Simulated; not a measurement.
# F interstitial in AlN: how the atoms around it move

An F interstitial in AlN, a crystal with space group P6₃mc: neutral, in a supercell of 73 atoms whose total spin moment was set to 1 μB. The atoms were relaxed with r²SCAN.

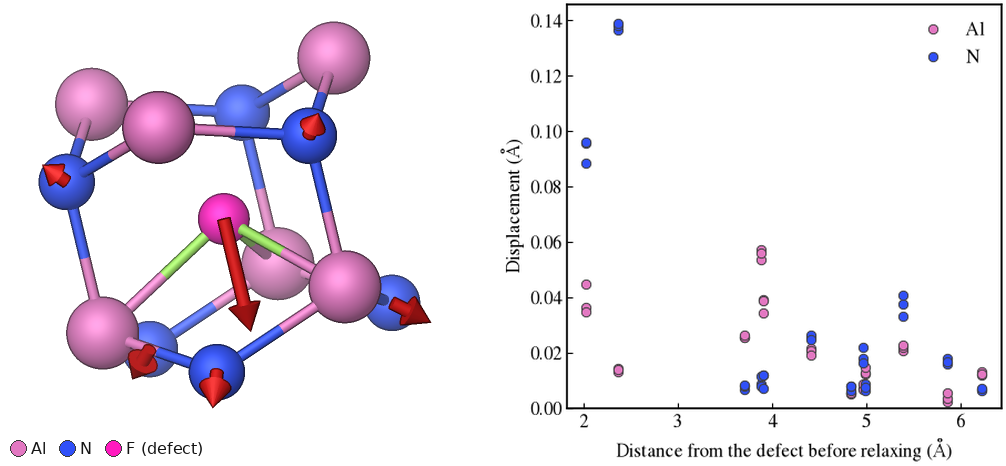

Left: the surroundings of the defect before relaxing, with arrows 4 times as long as the displacements. Right: how far each other atom moves.

The nearest neighbours of the F atom are three Al and three N. Some of them move toward it and others away: Al from 2.03 Å to 1.86 Å; N from 2.03 Å to 2.31 Å. Three N from farther out come as near as that, 2.28–2.29 Å away. F itself leaves the site's centre by 0.36 Å. The largest displacement of another atom is 0.14 Å; beyond 4.7 Å, half the shortest distance between a defect and its periodic image, no atom moves by more than 0.05 Å.

Cost of the run (relaxation of atoms, r2SCAN, spin-polarised, Al36N36F, 73 atoms, k-mesh 1×1×1, cutoff 500 eV): 5.6 min of wall time on 4 threads of Arm Neoverse V2, shared host.
